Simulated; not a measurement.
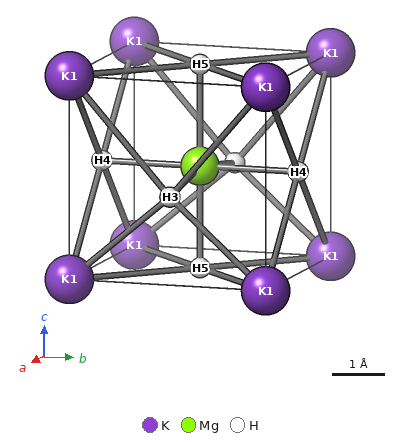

*The input geometry (ball-and-stick view of the cell of the calculation, seen slightly off an axis; atoms are numbered from 1 in the order of the input). An atom can appear more than once, as a periodic image.*

KMgH₃: single-point calculation

- system: KMgH₃ (5 atoms in the cell)
- method: DFT r2SCAN, scalar-relativistic, plane waves, PAW, no spin polarisation

The structure derives from an entry of the Crystallography Open Database. It belongs to a series of runs on one base structure; here: atom 3 (H) moved by (-0.150, -0.300) A along x and z. Figures and captions count atoms from 1; the log counts them from 0 in places.

### Output
```
Engine: dft, aarch64-unknown-linux-gnu
Pseudopotentials: kind: paw
Pseudopotential: K, paw, valence charge 9, recommended cutoff 500 eV (meta_gga), K.paw
Pseudopotential: Mg, paw, valence charge 10, recommended cutoff 500 eV (meta_gga), Mg.paw
Pseudopotential: H, paw, valence charge 1, recommended cutoff 500 eV (meta_gga), H.paw
Functional definition: r2SCAN
  parameter k0 = 0.174
  parameter k1 = 0.065
  parameter a1 = 4.9479
  exchange = r2scan_x(k0 = k0, k1 = k1, a1 = a1)
  correlation = r2scan_c
Crystal: 5 atoms, lattice volume = 65.208 Å³
Basis set: ecut = 500 eV, 1647 PW (Γ), exchange–correlation on 120×120×120 points (64 copies of the dense FFT grid, shifted against one another)
Bands: 16, of which v1, the nominal top of the filled ones, is band 11 counted from 1 (10 counted from 0)
Symmetry: 2 space group operations
Space group: Pm (ITA 6), of the structure as read, at distance tolerance 4.0e-5 Å
k-points: 80 of 216 (time reversal used)
Non-local potential: K, projectors of the file, l = 0: 3, l = 1: 2, l = 2: 2
Non-local potential: Mg, projectors of the file, l = 0: 3, l = 1: 2, l = 2: 1
Non-local potential: H, projectors of the file, l = 0: 2, l = 1: 1
PAW form: soft (Blöchl's): semilocal exchange-correlation on the pseudo side does not see the compensation charge
PAW frozen core: K, regenerated for the run's functional (the file was generated under x = pbe(κ = 0.804, μ = 0.2195149727645171), c = pbe(β = 0.06672455060314922))
PAW frozen core: Mg, regenerated for the run's functional (the file was generated under x = pbe(κ = 0.804, μ = 0.2195149727645171), c = pbe(β = 0.06672455060314922))
PAW one-centre angular grid: K, 302 points (default); XC on 160 Gauss nodes
PAW one-centre angular grid: Mg, 302 points (default); XC on 224 Gauss nodes
PAW one-centre angular grid: H, 302 points (default); XC on 160 Gauss nodes
Initial density: superposition of atomic densities (neutral atoms: chi_scale 0, normalization atom), corrected by the library's trained network
Initial wavefunctions: pseudopotential atomic-orbital guess
Functional: x = r2scan, c = r2scan; τ floored in thin density (d = 2e-4 eV/Å³)
SCF iter   1: F=—  HF=-3518.353415 eV  |F-HF|=—  |Δ(HF+E_count)|=         —  Δρ=5.51e-3  dr2=9.61e-3  dr2_τ=4.72e-3  ethr=1.77e-3  ⟨swp⟩=5.8  Hψ=7614  notcnv=0
preconditioner: auto → Resta (q_TF=auto, 2.276 Å⁻¹)  ε∞=2.2  [insulator: Δε(μ)=2.850 eV  Ē_g=14.407 eV  σ=0.050 eV  W_gap=1.00  n_scr=18 (ndim 8)  ℏωp=15.9 eV  f_vac=0.000  D(μ)=0.00/eV (n_scr^D=0)  ε∞_Penn≈2.2]
SCF iter   2: F=—  HF=-3518.387983 eV  |F-HF|=—  |Δ(HF+E_count)|=   3.46e-2  Δρ=2.84e-3  dr2=4.33e-3  dr2_τ=7.24e-5  ethr=4.37e-5  ⟨swp⟩=2.1  Hψ=3126  notcnv=0  defer=80
SCF iter   3: F=—  HF=-3518.388235 eV  |F-HF|=—  |Δ(HF+E_count)|=   2.52e-4  Δρ=4.99e-4  dr2=1.10e-4  dr2_τ=8.21e-6  ethr=1.97e-5  ⟨swp⟩=2.0  Hψ=1756  notcnv=0  defer=80
SCF iter   4: F=—  HF=-3518.388306 eV  |F-HF|=—  |Δ(HF+E_count)|=   7.11e-5  Δρ=1.84e-4  dr2=1.16e-5  dr2_τ=9.59e-7  ethr=5.00e-7  ⟨swp⟩=2.0  Hψ=1440  notcnv=0  defer=80
SCF iter   5: F=—  HF=-3518.388312 eV  |F-HF|=—  |Δ(HF+E_count)|=   5.09e-6  Δρ=2.22e-5  dr2=1.35e-7  dr2_τ=2.19e-8  ethr=5.29e-8  ⟨swp⟩=2.0  Hψ=2080  notcnv=0  defer=80
SCF iter   6: F=-3518.388311 eV  HF=-3518.388311 eV  |F-HF|=4.78e-9  |Δ(HF+E_count)|=   9.38e-8  Δρ=6.17e-6  dr2=2.38e-8  dr2_τ=1.20e-9  ethr=4.55e-10  ⟨swp⟩=12.6  Hψ=9724  notcnv=0
SCF 1 converged in 6 iterations: F = -3518.388311 eV  dr2 = 2.38e-8
  greatest PAW one-centre occupation: 1.000 electrons in one spin orbital (limit 2), on the Mg atom at site 1 (counted from 0), in its partial waves of l = 0
SCF converged after 6 iterations
Free energy (F): -3518.388311 eV
Harris-Foulkes:  -3518.388311 eV  (|F-HF|=4.78e-9)
Internal energy: -3518.388311 eV  (E = F + TS)
E sigma→0 (E₀):  -3518.388311 eV
Fermi energy:    4.331858 eV
--- Per-component energies (eV) ---
  E_band       = -495.900406
  E_kinetic    = 371.528971
  E_local      = -2265.287603  (includes V_loc(G=0)·N_el)
  E_nonlocal   = 112.305768
  E_hartree    = 802.772604
  E_xc         = -189.385542
  E_vxc        = -264.379854  (∫ρ·V_xc dr)
  E_paw        = -1085.706973  (= ΣΔE_a)
  E_vpaw       = -70.586825  (= ΣTr[D̂ρ^β])
  E_aug_tail   = -0.001330  (compensation charges beyond the density's cutoff)
  E_vtau       = 14.975109  (kinetic-family band-sum trace: ∫τ·v_τ [+ j·A + Jᵃ·Aᵃ] dr)
  E_ewald      = -1264.391812
  E_core_change = -0.222393  (= ΣΔE_core)
  E_smearing   = -0.000000  (= −TS)
  E_closure    = -0.000000  (closes the sum)
  Σ components = -3518.388311   (vs F -3518.388311, Δ=0.00e0)
--- Forces (eV/Å), atoms counted from 1 ---
  atom   1  K     -0.07988942     0.00000000    -0.08697201
  atom   2  Mg    -0.28882186     0.00000000    -0.15513639
  atom   3  H      0.64340329     0.00000000     0.50665905
  atom   4  H     -0.13179862     0.00000000     0.01426210
  atom   5  H     -0.14287132     0.00000000    -0.27858306
  max |Σ_I F_I| component: 2.30e-4 eV/Å
--- Stress (GPa, compression-positive) ---
       -0.249092       0.000000      -0.146922
        0.000000      -0.552418       0.000000
       -0.146921       0.000000      -0.749996
  P = ⅓ Tr σ = -0.5172 GPa (-5.172 kbar)
--- Band table (eV; the first three rows and the last of 80) ---
  k-point 0: bands = ["-74.2255", "-39.3307", "-39.3248", "-39.3208", "-27.2971", "-9.9945", "-9.9862", "-9.9845", "-2.7128", "2.2540", "2.4137", "9.0504", "9.2278", "9.2600", "11.5385", "11.7286"]
  k-point 1: bands = ["-74.2255", "-39.3307", "-39.3248", "-39.3212", "-27.2942", "-10.0564", "-9.9814", "-9.9795", "-2.4481", "1.8764", "2.4699", "9.0440", "9.1291", "9.3537", "10.9251", "11.8452"]
  k-point 2: bands = ["-74.2255", "-39.3308", "-39.3248", "-39.3218", "-27.2883", "-10.1760", "-9.9713", "-9.9696", "-1.7332", "0.8658", "2.6790", "8.8790", "8.9168", "9.6337", "10.2391", "12.4202"]
  k-point 79: bands = ["-74.2254", "-39.3321", "-39.3263", "-39.3223", "-27.2639", "-10.1241", "-10.1220", "-10.1172", "0.6198", "0.6622", "0.7862", "5.8476", "8.8898", "9.0624", "9.0887", "13.7241"]
```

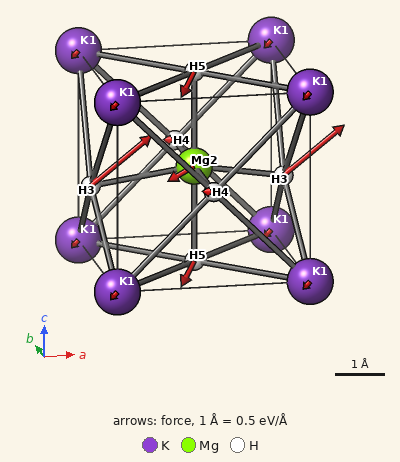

*Forces on the atoms as red arrows (ball-and-stick view of the cell of the calculation, seen slightly off an axis; atoms are numbered from 1 in the order of the input).*

The largest act on H3 (0.82 eV/Å); Mg2 (0.33 eV/Å); H5 (0.31 eV/Å). The geometry is not a stationary point of this energy.

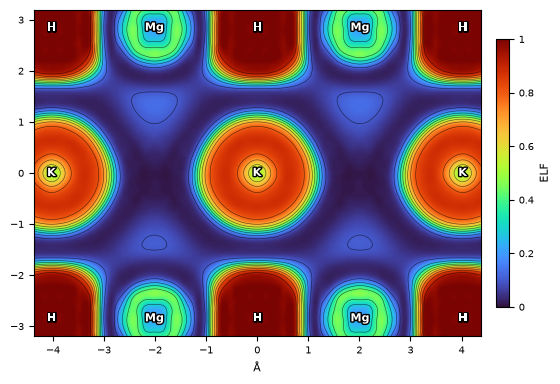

*ELF on the (101̄) plane of the conventional cell.*

Atoms in the plane: K, Mg and H. Mg–H (2.01 Å): the ELF climbs to about 1 towards the hydrogen, as it does in any bond to H. K–H (2.85 Å): the ELF climbs to about 1 towards the hydrogen. The strong features right at K lie inside the PAW spheres (semicore, d or f shells) and say nothing about bonding. The fields are those of the smooth PAW valence density.

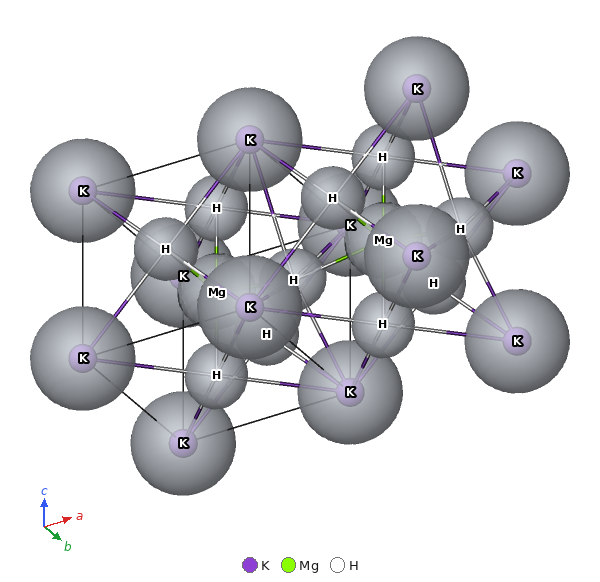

*Isosurface of the valence electron density at 0.3 e/Å³ (grey), seen at an oblique angle. Sticks mark near contacts. The outline is the cell set on symmetry axes.*

At this value the density breaks into separate islands; it holds about 75 % of the electrons treated as valence (semicore included). It is pinched off along the Mg–H (1.89 Å), K–H (2.65 Å), Mg–H (2.01 Å) and Mg–H (2.18 Å) contacts. On the grid the lowest density along these lines, outside the cores, is 0.23 e/Å³ (Mg–H, 1.89 Å), 0.09 e/Å³ (K–H, 2.65 Å), 0.18 e/Å³ (Mg–H, 2.01 Å) and 0.13 e/Å³ (Mg–H, 2.18 Å).

This output came from the following input.

### The input
```yaml
crystal:
  lattice:
    - [4.025, 0.0, 0.0]
    - [0.0, 4.025, 0.0]
    - [0.0, 0.0, 4.025]
  atoms:
    - { symbol: K, position: [0.0, 0.0, 0.0] }
    - { symbol: Mg, position: [0.5, 0.5, 0.5] }
    - { symbol: H, position: [-0.0372670807, 0.5, 0.4254658385] }
    - { symbol: H, position: [0.5, 0.0, 0.5] }
    - { symbol: H, position: [0.5, 0.5, 0.0] }
basis:
  ecutwfc: 500
kpoints:
  mp_grid: { grid: [6, 6, 6] }
hamiltonian:
  xc: r2scan
scf:
  occupations: { method: gaussian, width: 0.05 }
output:
  forces: true
  stress: true
  eigenvalues: true
  write_density: true
  write_potential: true
  elf: true
  volumetric_format: npy
```

Launched with:
```bash
dft run input.yaml --threads 1 --pin off --max-ram 2560MiB --backend cpu --events-out ev --progress --plain --runs-dir out
```

### Key numbers

```tsv
quantity	value
outcome	converged
space group (tolerance 0.01 Å)	Pm (6)
electrons treated	22
free energy	−3518.3883 eV
Fermi energy	4.332 eV
gap on the k-point mesh	3.03 eV
pressure	−0.52 GPa
largest force (length of the vector)	0.819 eV/Å
hardware	1 thread of Arm Neoverse V1, 24 GiB of memory available, shared host
wall time	26 s
peak memory	0.47 GiB
```
